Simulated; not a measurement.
# Bands by layer and vacuum level of the (100) face of CsCl-type YZn (slab Y4Zn3), part 2 of 3

Wanted: the bands by layer, the work function or ionisation potential, and valence spectra of the (100) face of CsCl-type YZn (slab Y4Zn3).

DFT, PBEsol, plane-wave PAW, default files, scalar-relativistic.

So far, work function, upper face (eV): step 3 (relaxing the atoms) 3.10.

### Step 4. Layer-resolved bands, DOS and potential

The main run: bands along the zone's path, each state's share in the top and middle regions, the DOS and the planar potential.

File input.yaml:

```yaml
crystal:
  lattice:
    - [3.56, 0.0, 0.0]
    - [0.0, 3.56, 0.0]
    - [0.0, 0.0, 23.68]
  atoms:
    - { symbol: "Y", position: [1.0, 1.0, 0.7170980477] }
    - { symbol: Zn, position: [0.5, 0.5, 0.6500925641] }
    - { symbol: "Y", position: [1.0, 1.0, 0.575168919] }
    - { symbol: Zn, position: [0.5, 0.5, 0.5] }
    - { symbol: "Y", position: [1.0, 1.0, 0.424831081] }
    - { symbol: Zn, position: [0.5, 0.5, 0.3499074359] }
    - { symbol: "Y", position: [1.0, 1.0, 0.2829019523] }
kpoints:
  mp_grid: { grid: [10, 10, 1] }
scf:
  occupations: { method: fermi_dirac, width: 0.05 }
  n_extra_bands: 8
hamiltonian:
  xc: pbesol
  pseudopotentials: { kind: paw }
output:
  forces: true
  write_potential: true
  volumetric_format: []
  efg: { contact_densities: true }
  dos:
    projected: true
    de: 0.05
    e_range: [-30, 12]
    method: { smearing: { sigma: 0.15, scheme: gaussian } }
  eigenstates:
    kpoints:
      - [0.5, 0.5, 0.0]
      - [0.475, 0.475, 0.0]
      - [0.45, 0.45, 0.0]
      - [0.425, 0.425, 0.0]
      - [0.4, 0.4, 0.0]
      - [0.375, 0.375, 0.0]
      # [... 40 more points ...]
      - [0.5, 0.42857143, 0.0]
      - [0.5, 0.46428571, 0.0]
    e_range: [-8.0, 4.0]
    unfold:
      supercell_matrix: [[1, 0, 0], [0, 1, 0], [0, 0, 1]]
      layers:
        axis: 3
        edges: [0.105574, 0.387247, 0.443623, 0.556377, 0.612753, 0.894426]
```

Command:

```console
$ dft run input.yaml --threads 4 --pin off --max-ram 8192MiB --backend cpu --events-out ev --progress --plain --runs-dir out
```

Numbers of over 12 decimals in the logs are rounded to 6 here.

The program printed:

```text
[...]
Y: output.efg is read without spin–orbit coupling, which moves field gradients at and beside such atoms by some per cent and up to a factor of two; PAW files take it under magnetization.noncollinear and magnetization.spin_orbit
[...]
Crystal: 7 atoms, lattice volume = 300.111 Å³
Basis set: ecut = 420 eV, 5843 PW (Γ), exchange–correlation on 48×48×320 points (8 copies of the dense FFT grid, shifted against one another)
Bands: 48, of which v1, the nominal top of the filled ones, is band 40 counted from 1 (39 counted from 0)
Symmetry: 16 space group operations
[...]
k-points: 21 of 100
[...]
SCF iter   1: F=—  HF=-25023.534434 eV  |F-HF|=—  |Δ(HF+E_count)|=         —  Δρ=4.02e-3  dr2=3.22e-1  ethr=1.77e-3  ⟨swp⟩=9.7  Hψ=4340  notcnv=0  defer=1
[...]
SCF iter  10: F=-25023.506780 eV  HF=-25023.506780 eV  |F-HF|=1.49e-8  |Δ(HF+E_count)|=   1.43e-7  Δρ=2.92e-6  dr2=3.23e-8  ethr=1.25e-10  ⟨swp⟩=12.8  Hψ=7601  notcnv=0
SCF 1 converged in 10 iterations: F = -25023.506780 eV  dr2 = 3.23e-8
[...]
SCF converged after 10 iterations
Free energy (F): -25023.506780 eV
[...]
Internal energy: -25023.427685 eV  (E = F + TS)
E sigma→0 (E₀):  -25023.467233 eV
Entropy (-TS):   -0.079095 eV (-11.299 meV/atom)
Fermi energy:    4.490088 eV
[...]
--- Forces (eV/Å), atoms counted from 1 ---
  atom   1  Y      0.00000000     0.00000000     0.00781657
  atom   2  Zn     0.00000000     0.00000000     0.01907673
  atom   3  Y      0.00000000     0.00000000    -0.20507915
  atom   4  Zn     0.00000000    -0.00000000     0.00000000
  atom   5  Y     -0.00000000     0.00000000     0.20507915
  atom   6  Zn    -0.00000000     0.00000000    -0.01907673
  atom   7  Y      0.00000000     0.00000000    -0.00781657
  max |Σ_I F_I| component: 6.94e-18 eV/Å
--- PAW observables at the nuclei: V_zz in 10²¹ V/m², potentials from the cell's mean, atoms counted from 1 ---
  atom   1  Y  V_zz =    +7.858347   η = 0.0000   by run symmetry: allowed
            electrostatic potential = -5708.654177 V   contact ρ = 443160.416483 e/Å³
  atom   2  Zn V_zz =    +1.208630   η = 0.0000   by run symmetry: allowed
            electrostatic potential = -3938.563653 V   contact ρ = 166293.929025 e/Å³
  atom   3  Y  V_zz =    +1.084866   η = 0.0000   by run symmetry: allowed
            electrostatic potential = -5709.269321 V   contact ρ = 443157.953484 e/Å³
  atom   4  Zn V_zz =    -0.722586   η = 0.0000   by run symmetry: allowed
            electrostatic potential = -3938.573693 V   contact ρ = 166291.812036 e/Å³
  atom   5  Y  V_zz =    +1.084866   η = 0.0000   by run symmetry: allowed
            electrostatic potential = -5709.269321 V   contact ρ = 443157.953484 e/Å³
  atom   6  Zn V_zz =    +1.208630   η = 0.0000   by run symmetry: allowed
            electrostatic potential = -3938.563653 V   contact ρ = 166293.929025 e/Å³
  atom   7  Y  V_zz =    +7.858347   η = 0.0000   by run symmetry: allowed
            electrostatic potential = -5708.654177 V   contact ρ = 443160.416483 e/Å³
--- Band table (eV; the first three rows and the last of 21) ---
  k-point 0: bands = [... 36 lower, 3.8146, 4.3213, 4.3598, 4.3845, 4.5163, 4.5487, 4.6265, 4.8076, ... 4 higher]
  k-point 1: bands = [... 36 lower, 3.8270, 4.3129, 4.3824, 4.4200, 4.5535, 4.5840, 4.6780, 4.9054, ... 4 higher]
  k-point 2: bands = [... 36 lower, 3.6751, 4.0100, 4.4056, 4.5025, 4.6900, 4.6940, 4.7216, 5.1699, ... 4 higher]
  k-point 20: bands = [... 36 lower, 2.7693, 2.9671, 2.9671, 3.7895, 3.7895, 4.7340, 5.4169, 5.4907, ... 4 higher]
```

The job ended after 11 s (4 threads of Arm Neoverse V2, shared host; peak memory 0.98 GiB; 43 s of CPU time).

Numbers from this step:

| Property | Result |
| --- | --- |
| free energy | -25023.5068 eV |
| energy at zero smearing | -25023.4672 eV |
| smearing term TS | 0.07910 eV |
| Fermi energy | 4.490 eV |
| zero of energy | Fermi level |
| share of occupied states in no projected shell | 0.0204 of the occupied states in the window |
| DOS at the Fermi level | 9.450 states/eV/cell |
| work function, upper face | 3.100 eV |
| work function, lower face | 3.100 eV |

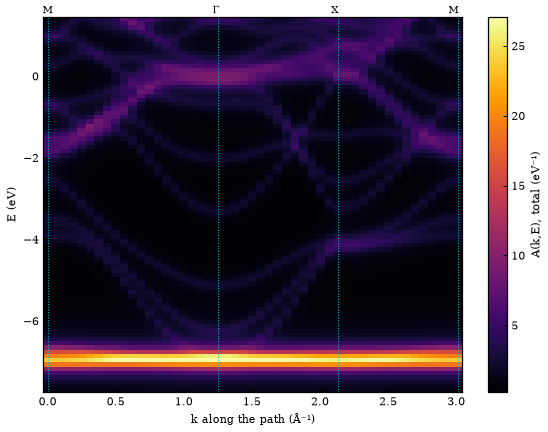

A(k,E), total over k along the path and E. Zero: Fermi level.

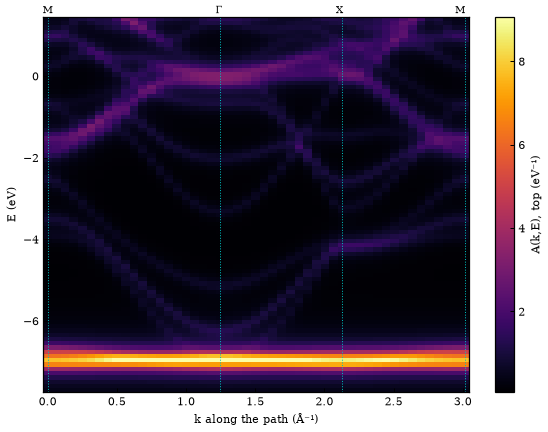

A(k,E), top over k along the path and E. Zero: Fermi level.

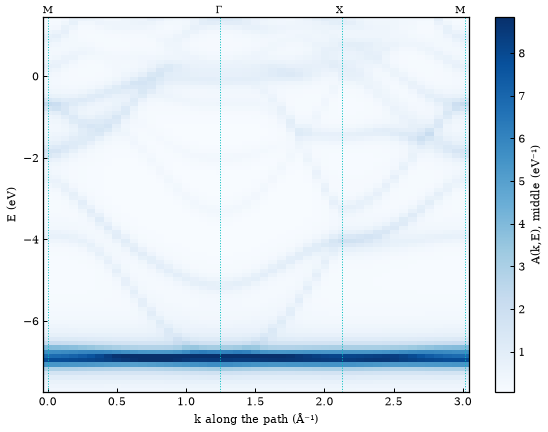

A(k,E), middle over k along the path and E. Zero: Fermi level.

Peaks of A(k,E) at the labelled points: for each region the eleven nearest the zero at most, each over 6 % of that point's highest, and the highest may be left out; weight and spread sum the levels within three half widths or 0.3 eV, so near peaks share levels. Peaks of the spectral function, the first 40 of 67 rows:

```tsv
point	weight on	E (eV)	A (1/eV)	weight near the peak	rms spread of levels (eV)
M	total	-6.98	23.79	15	0.116
M	total	-3.9	2.552	2	0.204
M	total	-3.5	2.587	2	0.204
M	total	-2.54	2.656	1	0
M	total	-1.86	6.197	5	0.164
M	total	-1.54	5.988	5	0.164
M	total	-0.7	4.649	2	0
M	total	0.24	2.556	1	0
M	total	0.96	4.367	2	0.037
M	top	-6.98	7.845	4.926	0.115
M	top	-3.9	0.53	0.528	0.194
M	top	-3.5	0.851	0.528	0.194
M	top	-2.54	0.892	0.346	0
M	top	-1.54	2.197	1.599	0.164
M	top	-0.7	0.916	0.367	0
M	top	0.24	0.72	0.275	0
M	top	0.98	1.53	0.695	0.036
M	middle	-6.96	7.923	4.961	0.114
M	middle	-3.9	0.73	0.368	0.142
M	middle	-2.54	0.621	0.235	0
M	middle	-1.88	1.605	0.848	0.109
M	middle	-0.7	2.194	1.002	0
M	middle	0.24	0.782	0.319	0
M	middle	0.94	0.811	0.361	0.025
Γ	total	-6.92	28.45	16	0.077
Γ	total	-6.26	3.746	1	0
Γ	total	-5.14	2.431	1	0
Γ	total	-3.32	2.272	1	0
Γ	total	-2.02	2.308	1	0
Γ	total	-0.66	2.984	1	0
Γ	total	-0.08	9.289	7	0.159
Γ	total	1.38	5.049	4	0.189
Γ	top	-6.94	9.218	5.14	0.073
Γ	top	-6.26	1.304	0.384	0
Γ	top	-5.14	0.711	0.288	0
Γ	top	-3.32	0.603	0.261	0
Γ	top	-2.02	0.782	0.341	0
Γ	top	-0.66	1.012	0.34	0
Γ	top	0	3.3	2.209	0.124
Γ	top	1.38	1.37	1.307	0.184
```

The DOS has structure finer than the step of the table below, so its rows give means over 2 eV, whole bins alone (the curve runs from -25.3 to 1.12 eV). Peaks (eV: height): total -22.6: 28.6, -7.0: 90.0; Zn 3d -7.0: 88.5; Y 4d -7.0: 0.933, -4.1: 1.74, -1.4: 4.58, 0.1: 7.61; Y 5s -5.7: 0.685, -4.8: 0.725, -2.5: 0.898, -1.4: 1.52; Zn 4s -5.7: 0.661, -4.1: 2.07.

* holds the states left over by the projection beside any projected weight of its own, shared among the starred shells. The DOS by E, zero at the Fermi level; means over each step; 7 of 8 lines; values in states/eV/cell:

```tsv
E (eV)	total	Zn 3d	Y 4d	Y 5s	Zn 4s	Y 5p*	Zn 4p*
-24	4.52	0.00212	0.0228	0.0120	0.0160	0	0
-22	7.48	0.00446	0.0384	0.0196	0.0198	0	0
-20	0	0	0	0	0	0	0
-18	0	0	0	0	0	0	0
-16	0	0	0	0	0	0	0
-14	0	0	0	0	0	0	0
-12	0	0	0	0	0	0	0
-10	0	0	0	0	0	0	0
-8	5.35	5.25	0.0615	0.0192	0.00973	0.00540	0.00130
-6	10.5	9.54	0.141	0.407	0.394	0.0293	0.00360
-4	2.19	0.0448	0.780	0.319	0.984	0.0516	0.0106
-2	3.27	0.0283	1.92	0.910	0.123	0.176	0.117
0	6.57	0.0554	5.15	0.451	0.115	0.469	0.331
```

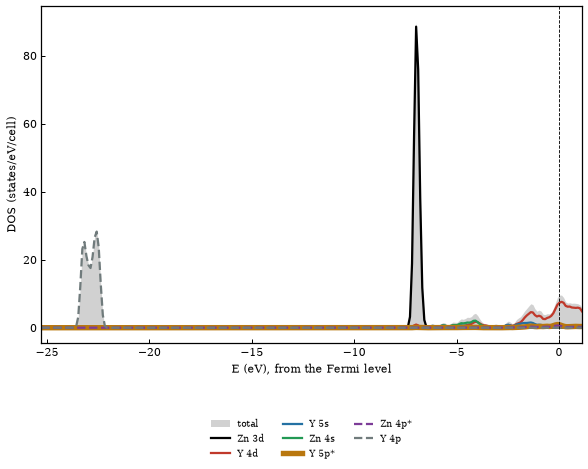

DOS against E.

Simulated valence spectra by photon energy, shown to 13 eV, since a deeper line would dwarf them at some energies; the 100 % can be that line's tail at the edge; this run's widths, added to any smearing of the DOS itself: Gaussian 0.45 eV, Lorentzian 0.1 eV. Table of intensity by binding energy, zero at the Fermi level; values in % of the maximum within 13 eV:

```tsv
binding energy (eV)	21.2 eV	60 eV	150 eV	1486.7 eV	8047.8 eV
0	62.7	0.475	0.670	2.60	7.29
2	34.1	0.369	0.441	1.90	14.1
4	28.6	0.572	0.627	2.58	25.9
6	2.84	1.72	1.72	2.21	11.8
8	1.29	1.19	1.19	1.20	1.36
10	0.173	0.121	0.120	0.133	0.257
12	-	0.0448	0.0441	0.0592	0.199
```

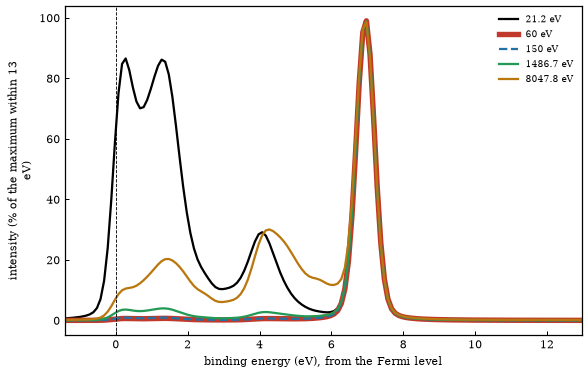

Intensity, plotted against binding energy.

Maxima picked by a test of local sharpness, so broad peaks and shoulders can be missing; peaks within 0.45 eV of a curve's cut are left out. Valence peaks, by row:

```tsv
photon energy (eV)	binding energy (eV)	height (% of the maximum within 13 eV)	main shell	its share (%)
21.2	6.95	100	Zn 3d	89.86
21.2	4.05	29.22	Y 4d	98.28
21.2	1.3	86.42	Y 4d	99.15
21.2	0.25	87	Y 4d	99.19
60	23.1	11.05	Y 4p	99.54
60	6.95	100	Zn 3d	99.92
150	23.05	5.307	Y 4p	98.98
150	6.95	100	Zn 3d	99.9
1487	22.75	87.78	Y 4p	99.77
1487	6.95	100	Zn 3d	99.4
1487	1.35	4	Y 4d	77.98
8048	22.75	836.6	Y 4p	99.79
8048	6.95	100	Zn 3d	94.88
8048	4.25	30.12	Zn 4s	82.13
8048	1.45	20.37	Y 5s	59.96
```

The planar mean, electrostatic potential oscillates, so the rows of the table below give means over windows of 1 Å about each position, cut where the curve ends. Its maxima inside the range that stand out by 2 % of the span (Å: eV): 7.7: -4.86, 9.0: -3.08, 11.1: -2.96, 12.6: -2.96, 14.7: -3.08, 16.0: -4.86. Its minima: 6.7: -11.6, 8.3: -6.00, 10.1: -11.5, 11.8: -5.66, 13.6: -11.5, 15.4: -6.00, 17.0: -11.6.

From the Fermi level. Planar mean, electrostatic potential against z; means over each step:

```tsv
z (Å)	planar mean, electrostatic potential (eV)
0	3.10
1	3.10
2	3.10
3	3.07
4	2.86
5	1.60
6	-5.28
7	-9.47
8	-5.50
9	-4.37
10	-10.2
11	-4.56
12	-4.84
13	-6.54
14	-8.57
15	-4.57
16	-5.82
17	-10.3
18	-2.04
19	2.25
20	2.97
21	3.08
22	3.10
23	3.10
```

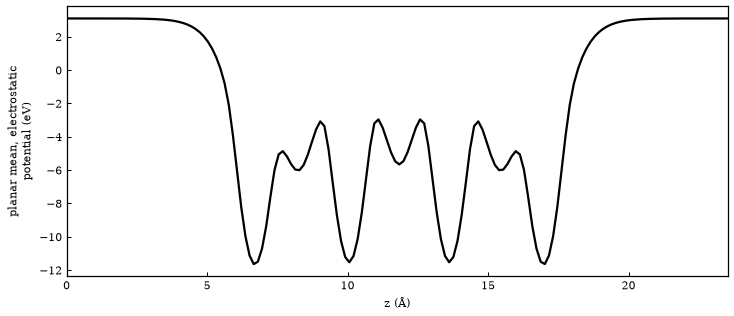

Planar mean, electrostatic potential against z.

The intensity has structure finer than the step of the table below, so its rows give means over 1 eV, whole bins alone (the curve runs from -25.3 to 1.43 eV). Peaks (eV: height): Y L-beta2 -1.0: 100.0; Zn L-alpha -7.0: 99.4.

Shapes are the site's partial DOS without matrix elements, which overweights lines from ligand s bands. Intensity against emission energy less the core level's binding energy, zero at the Fermi level; means over each step; values in % of the unpolarised maximum:

```tsv
emission energy less the core level's binding energy (eV)	Y L-beta2	Zn L-alpha
-24	1.08	0.0510
-23	2.13	0.0788
-22	1.43	0.0703
-21	0.672	0.0678
-20	0.492	0.0771
-19	0.459	0.0899
-18	0.474	0.107
-17	0.516	0.129
-16	0.578	0.159
-15	0.664	0.201
-14	0.778	0.262
-13	0.932	0.356
-12	1.15	0.512
-11	1.46	0.800
-10	1.96	1.42
-9	2.89	3.26
-8	5.28	14.4
-7	9.81	74.6
-6	11.8	18.7
-5	21.5	3.82
-4	34.7	1.73
-3	40.3	0.916
-2	69.8	0.647
-1	97.6	0.540
0	72.0	0.391
```

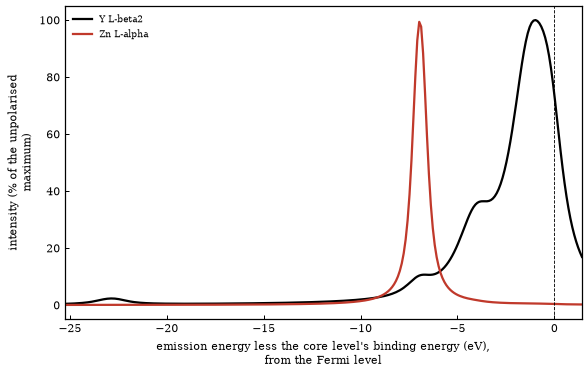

Intensity, plotted against emission energy less the core level's binding energy.

Sums over each group's atoms; left-over states aren't shared out by site. Site centres, by row:

```tsv
group	element	shell	occupied states	centre of occupied part (eV)	centre up to the window's top (eV)
layer 1	Y	5s	0.9599	-2.971	-2.239
layer 1	Y	4p	5.939	-23.12	-23.12
layer 1	Y	4d	2.291	-1.765	-0.5872
layer 2	Zn	4s	1.076	-4.758	-4.553
layer 2	Zn	3d	9.933	-6.934	-6.918
layer 3	Y	5s	0.921	-3.803	-3.624
layer 3	Y	4p	5.923	-22.6	-22.6
layer 3	Y	4d	2.611	-2.161	-1.185
middle	Zn	4s	1.081	-4.618	-4.418
middle	Zn	3d	9.939	-6.887	-6.875
other layers	Y	5s	1.881	-3.378	-2.852
other layers	Y	4p	11.86	-22.86	-22.86
other layers	Y	4d	4.902	-1.976	-0.8682
other layers	Zn	4s	1.076	-4.758	-4.553
other layers	Zn	3d	9.933	-6.934	-6.918
```

The spectra weight each projected shell by its atomic cross section (Dirac–Hartree–Slater) and angular factor, for unpolarised light with the analyser at 54.7° from the beam. Broadening, on top of any smearing of the DOS itself: a Gaussian of 0.45 eV and a Lorentzian of 0.1 eV plus 0 times the binding energy (full widths), Fermi edge at 300 K. Each atom is damped by exp[−depth/(λ cos θ)], θ = 30° from the normal, λ from the universal curve. Curves are cut 10 eV under the photon energy, above any shell that the free atom's threshold puts out of reach, or at the lower edge of the window: 11.2 eV at 21.2 eV, 25.3 eV at 60 eV, 25.3 eV at 150 eV, 25.3 eV at 1486.7 eV and 25.3 eV at 8047.8 eV. A star in tables and legends marks shells that hold the states left over by the projection (2.0 % of the filled ones), a stand-in for orbitals that the files don't project on. Dipole terms alone, which is rough above 3 keV; no background, satellites or final-state effects.

Share of each shell in the spectrum's area (%), by photon energy:

```tsv
shell	21.2 eV	60 eV	150 eV	1486.7 eV	8047.8 eV
Y 5s	0.2	0.3	0.2	0.8	3.1
Y 4p	0.0	14.4	7.9	55.9	85.3
Y 4d	77.7	1.4	2.5	4.5	1.2
Zn 4s	0.1	0.4	0.3	1.5	4.5
Zn 3d	21.6	83.4	89.1	37.2	5.7
```

Cross sections used, in Mb an electron:

```tsv
shell	21.2 eV	60 eV	150 eV	1486.7 eV	8047.8 eV
Y 5s	0.034	0.025	0.0081	2.0e-4	6.6e-6
Y 4p	-	0.17	0.051	0.0021	2.9e-5
Y 4d	4.2	0.040	0.040	4.0e-4	1.0e-6
Zn 4s	0.018	0.040	0.016	4.0e-4	1.1e-5
Zn 3d	0.39	0.93	0.51	0.0011	1.5e-6
```

Regions along c: top from 14.5 to 21.2 Å, middle from 10.5 to 13.2 Å.

States with weight above 0.08 nearest the zero at M of the zone, within the window kept, -7.1 to 1.4 eV (levels that the program groups as degenerate share a row):

```tsv
E (eV)	weight, total	weight, top	weight, middle
-3.91	1.00	0.18	0.32
-3.50	1.00	0.35	0.05
-2.55	1.00	0.35	0.23
-1.89	2.00	0.51	0.65
-1.72	1.00	0.26	0.13
-1.52	2.00	0.83	0.07
-0.70	2.00	0.37	1.00
0.24	1.00	0.28	0.32
0.93	1.00	0.25	0.31
1.00	1.00	0.44	0.05
```

States with weight above 0.08 nearest the zero at Γ of the zone, within the window kept, -7.1 to 1.4 eV (levels that the program groups as degenerate share a row):

```tsv
E (eV)	weight, total	weight, top	weight, middle
-2.03	1.00	0.34	0.14
-0.68	1.00	0.34	0.16
-0.17	1.00	0.35	0.07
-0.13	1.00	0.44	0.02
-0.11	1.00	0.19	0.26
0.03	1.00	0.47	0.01
0.06	1.00	0.47	0.02
0.14	1.00	0.18	0.17
0.32	1.00	0.10	0.15
1.38	2.00	0.50	0.55
```

States with weight above 0.08 nearest the zero at X of the zone, within the window kept, -7.1 to 1.4 eV (levels that the program groups as degenerate share a row):

```tsv
E (eV)	weight, total	weight, top	weight, middle
-0.05	1.00	0.29	0.10
-0.01	1.00	0.33	0.13
0.06	1.00	0.48	0.01
0.19	1.00	0.28	0.21
0.34	1.00	0.26	0.17
0.63	1.00	0.32	0.10
0.78	1.00	0.25	0.23
0.83	1.00	0.31	0.07
1.32	1.00	0.21	0.29
1.39	1.00	0.21	0.16
```

The largest force component on a free atom is 0.019 eV/Å, so the atoms are at rest for these settings too. At the Fermi level the DOS is 9.45 states/eV a cell, and on the broadened curves Y 4d holds 76 % of the total there.

(Continued in part 3 of 3.)

[Logs are printed without paths, hosts, clocks, repeated set-up lines and the standing remarks that a program may print on its own settings, such as how far it seeks lower states.]

[Hosts, paths, dates, database ids (printed as entryN), source tags and the programs' standing remarks are cut or masked in the printed files.]

[Maps of the electrostatic potential energy from the program leave out the sawtooth potential of an applied field or a dipole correction, so their vacuum need not be flat; work functions include it.]
